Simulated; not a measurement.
# Preparing LaVO4 (I4_1/amd) as a host crystal, part 2 of 2

Aim: the runs on the perfect crystal LaVO4 (I4_1/amd) that a defect calculation needs first.

Plane-wave PAW DFT, PBEsol; single point of the host's primitive cell on a dense mesh (the session's first sound run).

So far: The structure; Primitive cell on a dense mesh; Self-consistent run; Defect free supercell relaxed from its symmetric sites.

**5. Defect free supercell relaxed from displaced atoms**

This step: plane-wave PAW DFT, PBEsol; relaxation of the defect-free supercell from random displacements, a test of the host's stability.

Contents of pristine.rattled/input.yaml:

```yaml
crystal:
  lattice:
    - [7.4320012481, 0.0, 0.0]
    - [0.0, 7.4320012481, 0.0]
    - [0.0, 0.0, 6.4878308426]
  atoms:
    - { symbol: La, position: [0.0, 0.0, 0.0] }
    - { symbol: La, position: [0.5, 0.5, 0.5] }
    - { symbol: La, position: [0.0, 0.5, 0.25] }
    - { symbol: La, position: [0.5, 0.0, 0.75] }
    - { symbol: V, position: [0.0, 0.5, 0.75] }
    - { symbol: V, position: [0.5, 0.0, 0.25] }
    - { symbol: V, position: [0.0, 0.0, 0.5] }
    - { symbol: V, position: [0.5, 0.5, 0.0] }
    - { symbol: O, position: [0.0, 0.177488057, 0.3320100053] }
    - { symbol: O, position: [0.5, 0.677488057, 0.8320100053] }
    - { symbol: O, position: [0.322511943, 0.0, 0.0820100053] }
    - { symbol: O, position: [0.822511943, 0.5, 0.5820100053] }
    - { symbol: O, position: [0.177488057, 0.5, 0.5820100053] }
    - { symbol: O, position: [0.677488057, 0.0, 0.0820100053] }
    - { symbol: O, position: [0.0, 0.822511943, 0.3320100053] }
    - { symbol: O, position: [0.5, 0.322511943, 0.8320100053] }
    - { symbol: O, position: [0.177488057, 0.0, 0.6679899947] }
    - { symbol: O, position: [0.677488057, 0.5, 0.1679899947] }
    - { symbol: O, position: [0.0, 0.322511943, 0.9179899947] }
    - { symbol: O, position: [0.5, 0.822511943, 0.4179899947] }
    - { symbol: O, position: [0.0, 0.677488057, 0.9179899947] }
    - { symbol: O, position: [0.5, 0.177488057, 0.4179899947] }
    - { symbol: O, position: [0.322511943, 0.5, 0.1679899947] }
    - { symbol: O, position: [0.822511943, 0.0, 0.6679899947] }
basis:
  ecutwfc: 420
  xc_grid: 2
hamiltonian:
  xc: pbesol
kpoints:
  mp_grid: { grid: [1, 1, 1] }
scf:
  occupations: { method: fermi_dirac, width: 0.01 }
  max_iter: 80
output:
  forces: true
relax:
  f_tol: 0.01
  max_steps: 120
  random_displacement: { amplitude: 0.08, seed: 57 }
checkpoint:
  write: "../pristine.rattled.run"
  compress: false
  write_wavefunctions: false
  write_every: 100000
```

Started as:

```sh
$ dft run input.yaml --threads 4 --pin off --max-ram 7536MiB --backend cpu --events-out ev --progress --plain --runs-dir out
```

Numbers of over 12 decimals in the logs are rounded to 6 here.

The log of the run:

```text
[...]
Crystal: 24 atoms, lattice volume = 358.353 Å³
Basis set: ecut = 420 eV, 6989 PW (Γ), exchange–correlation on 100×100×90 points (8 copies of the dense FFT grid, shifted against one another)
Bands: 120, of which v1, the nominal top of the filled ones, is band 96 counted from 1 (95 counted from 0)
Symmetry: 1 space group operations
k-points: 1
[...]
SCF iter   1: F=—  HF=-45191.425632 eV  |F-HF|=—  |Δ(HF+E_count)|=         —  Δρ=1.56e-2  dr2=7.84e-1  ethr=1.77e-3  ⟨swp⟩=5.0  Hψ=456  notcnv=0  defer=10
[...]
SCF iter  10: F=-45191.288876 eV  HF=-45191.288876 eV  |F-HF|=5.69e-8  |Δ(HF+E_count)|=   7.85e-7  Δρ=1.53e-5  dr2=1.10e-6  ethr=1.30e-9  ⟨swp⟩=4.0  Hψ=399  notcnv=0
SCF 1 converged in 10 iterations: F = -45191.288876 eV  dr2 = 1.10e-6
[...]
relax step   1: F+E_penalty+E_count = -45191.28887643 eV  Δ(F+E_penalty+E_count) = +0.000e0 eV  max|allowed force component| = 4.846e0 eV/Å  Δτ_max = 0.0000 Å  (10 SCF iters, dr2 threshold 2.50e-6 eV, accepted)
[...]
relax step   2: F+E_penalty+E_count = -45191.91286799 eV  Δ(F+E_penalty+E_count) = -6.240e-1 eV  max|allowed force component| = 2.337e0 eV/Å  Δτ_max = 0.1963 Å  (9 SCF iters, dr2 threshold 1.00e-4 eV, accepted)
relax step   3: F+E_penalty+E_count = -45192.42664078 eV  Δ(F+E_penalty+E_count) = -5.138e-1 eV  max|allowed force component| = 8.502e-2 eV/Å  Δτ_max = 0.1253 Å  (8 SCF iters, dr2 threshold 1.00e-4 eV, accepted)
relax step   4: F+E_penalty+E_count = -45192.43397433 eV  Δ(F+E_penalty+E_count) = -7.334e-3 eV  max|allowed force component| = 2.922e-3 eV/Å  Δτ_max = 0.0268 Å  (8 SCF iters, dr2 threshold 4.52e-7 eV, accepted)
[...]
SCF iter   3: F=-45192.433974 eV  HF=-45192.433974 eV  |F-HF|=1.69e-8  |Δ(HF+E_count)|=   7.44e-9  Δρ=2.38e-6  dr2=2.59e-8  ethr=3.87e-11  ⟨swp⟩=2.0  Hψ=353  notcnv=0
SCF 5 converged in 3 iterations: F = -45192.433974 eV  dr2 = 2.59e-8
relax step   5: F+E_penalty+E_count = -45192.43397435 eV  Δ(F+E_penalty+E_count) = -1.675e-8 eV  max|allowed force component| = 2.915e-3 eV/Å  Δτ_max = 0.0000 Å  (3 SCF iters, accepted)
SCF converged after 3 iterations
Free energy (F): -45192.433974 eV
[...]
Internal energy: -45192.433974 eV  (E = F + TS)
E sigma→0 (E₀):  -45192.433974 eV
Fermi energy:    7.497063 eV
[...]
--- Forces (eV/Å), atoms counted from 1 ---
  atom   1  La    -0.00090524     0.00058816     0.00027724
  atom   2  La     0.00097887    -0.00036436     0.00015268
  atom   3  La     0.00090996     0.00000444    -0.00004969
  atom   4  La    -0.00170496     0.00051446     0.00005502
  atom   5  V      0.00136861    -0.00159614    -0.00039585
  atom   6  V     -0.00206359     0.00204428    -0.00012332
  atom   7  V      0.00022799     0.00291509    -0.00042672
  atom   8  V     -0.00161192    -0.00138776     0.00037982
  atom   9  O      0.00130654    -0.00053939    -0.00196769
  atom  10  O     -0.00026648    -0.00029432    -0.00049179
  atom  11  O      0.00017746     0.00009197    -0.00242489
  atom  12  O      0.00112189    -0.00283405     0.00000908
  atom  13  O     -0.00033053    -0.00235221    -0.00082431
  atom  14  O     -0.00058277     0.00154375     0.00148381
  atom  15  O      0.00092423     0.00126104     0.00077018
  atom  16  O     -0.00115465     0.00036359    -0.00068830
  atom  17  O     -0.00013316     0.00201713     0.00003314
  atom  18  O     -0.00021523    -0.00160573     0.00093162
  atom  19  O      0.00125730    -0.00002196     0.00081374
  atom  20  O     -0.00047223     0.00061435    -0.00033100
  atom  21  O      0.00103915    -0.00110748    -0.00019817
  atom  22  O     -0.00179477    -0.00094998     0.00133781
  atom  23  O      0.00128248    -0.00109271     0.00041257
  atom  24  O      0.00061354     0.00218110     0.00125697
  max |Σ_I F_I| component: 2.75e-5 eV/Å
--- Relaxed structure (5 steps of the walk, 5 accepted, 0 SCFs on fresh bases) ---
  F+E_penalty+E_count = -45192.43397435 eV   max|allowed force component| = 2.915e-3 eV/Å
  atoms:
    - { symbol: La, position: [0.001371, 0.000951, 0.003741] }
    - { symbol: La, position: [0.500964, 0.500980, 0.503733] }
    - { symbol: La, position: [0.000978, 0.500882, 0.253747] }
    - { symbol: La, position: [0.501360, 0.000943, 0.753739] }
    - { symbol: V, position: [0.000928, 0.501067, 0.753749] }
    - { symbol: V, position: [0.501440, 0.000920, 0.253740] }
    - { symbol: V, position: [0.001303, 0.000756, 0.503745] }
    - { symbol: V, position: [0.501027, 0.500993, 0.003732] }
    - { symbol: O, position: [0.001173, 0.180678, 0.339690] }
    - { symbol: O, position: [0.500988, 0.680794, 0.839526] }
    - { symbol: O, position: [0.321546, 0.001022, 0.089677] }
    - { symbol: O, position: [0.821144, 0.501215, 0.589497] }
    - { symbol: O, position: [0.180778, 0.501080, 0.589598] }
    - { symbol: O, position: [0.681177, 0.000798, 0.089403] }
    - { symbol: O, position: [0.001297, 0.821039, 0.339408] }
    - { symbol: O, position: [0.501151, 0.321162, 0.839544] }
    - { symbol: O, position: [0.181126, 0.000762, 0.667964] }
    - { symbol: O, position: [0.680826, 0.501092, 0.167932] }
    - { symbol: O, position: [0.000874, 0.321173, 0.917857] }
    - { symbol: O, position: [0.501325, 0.821133, 0.417978] }
    - { symbol: O, position: [0.001001, 0.680806, 0.918040] }
    - { symbol: O, position: [0.501544, 0.180771, 0.417895] }
    - { symbol: O, position: [0.321190, 0.500939, 0.167930] }
    - { symbol: O, position: [0.821493, 0.000644, 0.667920] }
```

Wall time 4.4 s (4 threads of Intel Xeon Platinum 8488C (Sapphire Rapids), shared host); peak memory 0.57 GiB; 14 s of CPU time.

Step by step:

| step | energy less that of the first step (eV) | largest force component (eV/Å) |
| --- | --- | --- |
| 1 | 0.0000 | 4.8463 |
| 2 | -0.6240 | 2.3368 |
| 3 | -1.1378 | 0.0850 |
| 4 | -1.1451 | 0.0029 |
| 5 | -1.1451 | 0.0029 |

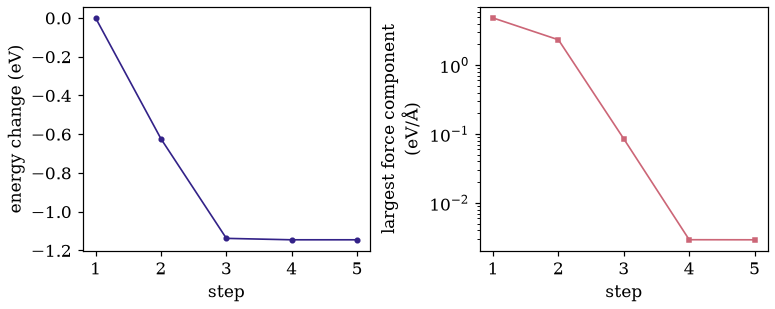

Energy and largest force along the relaxation.

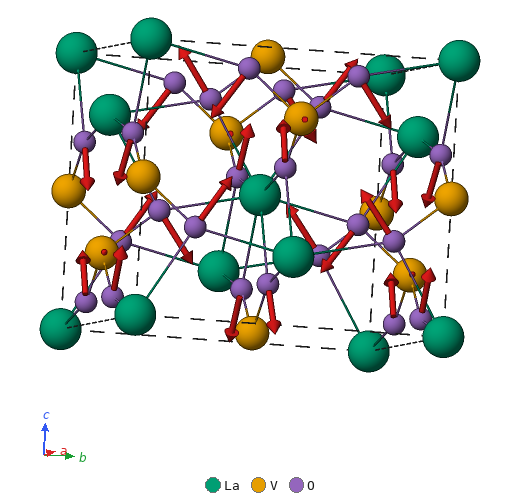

Displacements in the relaxation from the typed sites, exaggerated, the mean shift taken out; the longest in the cell stands for 0.03 Å. Some periodic images of atoms are drawn too.

The atoms that moved most (Å, from the sites as typed, ahead of the random displacement, the mean shift of all atoms taken out):

| atom | dx | dy | dz | length |
| --- | --- | --- | --- | --- |
| O23 | -0.018 | 0.000 | -0.025 | 0.031 |
| O12 | -0.019 | 0.002 | 0.024 | 0.031 |
| O17 | 0.018 | -0.001 | -0.024 | 0.031 |
| O9 | 0.000 | 0.017 | 0.026 | 0.031 |
| O22 | 0.003 | 0.017 | -0.025 | 0.030 |
| O19 | -0.002 | -0.017 | -0.025 | 0.030 |
| O14 | 0.019 | -0.001 | 0.024 | 0.030 |
| O10 | -0.001 | 0.018 | 0.024 | 0.030 |

The relaxed structure:

```xyz
24
Lattice="7.4320 0.0000 0.0000 0.0000 7.4320 0.0000 0.0000 0.0000 6.4878" Properties=species:S:1:pos:R:3 pbc="T T T"
La    0.0102    0.0071    0.0243
La    3.7232    3.7233    3.2681
La    0.0073    3.7226    1.6463
La    3.7261    0.0070    4.8901
V     0.0069    3.7239    4.8902
V     3.7267    0.0068    1.6462
V     0.0097    0.0056    3.2682
V     3.7236    3.7234    0.0242
O     0.0087    1.3428    2.2038
O     3.7233    5.0597    5.4467
O     2.3897    0.0076    0.5818
O     6.1027    3.7250    3.8246
O     1.3435    3.7240    3.8252
O     5.0625    0.0059    0.5800
O     0.0096    6.1020    2.2020
O     3.7246    2.3869    5.4468
O     1.3461    0.0057    4.3336
O     5.0599    3.7241    1.0895
O     0.0065    2.3870    5.9549
O     3.7258    6.1027    2.7118
O     0.0074    5.0597    5.9561
O     3.7275    1.3435    2.7112
O     2.3871    3.7230    1.0895
O     6.1053    0.0048    4.3334
```

The relaxation ends 48 meV an atom lower than the displaced start, with a largest force component of 0.0029 eV/Å.

**6. Results**

```
supercell relaxed in its symmetry less the displaced and relaxed one : 0.000 eV
energy an atom at the zone centre alone less that on the dense mesh  : 0.020 eV
```

What this shows: Step 4: From the first step to the last the energy fell by 0.063 eV, and the largest move was 0.030 Å (O22 and 15 other atoms alike). Step 5: The energy fell by 1.145 eV from the randomly displaced start; against the sites as typed, O23 ends farthest off, by 0.03 Å, once the mean shift is taken out. The displaced cell ends within 0.01 eV of the symmetric one relaxed in its symmetry, so no lower structure shows in this supercell. All at zero temperature.

[Logs are printed without paths, hosts, clocks, repeated set-up lines and the standing remarks that a program may print on its own settings, such as how far it seeks lower states.]

[Hosts, paths, dates, database ids (printed as entryN), source tags and the programs' standing remarks are cut or masked in the printed files.]

[Runs of the host that timed out are not shown.]

[For some hosts the program warned that the k-mesh of the response run may be too coarse for force constants and the static dielectric constant; such warnings are not always shown.]
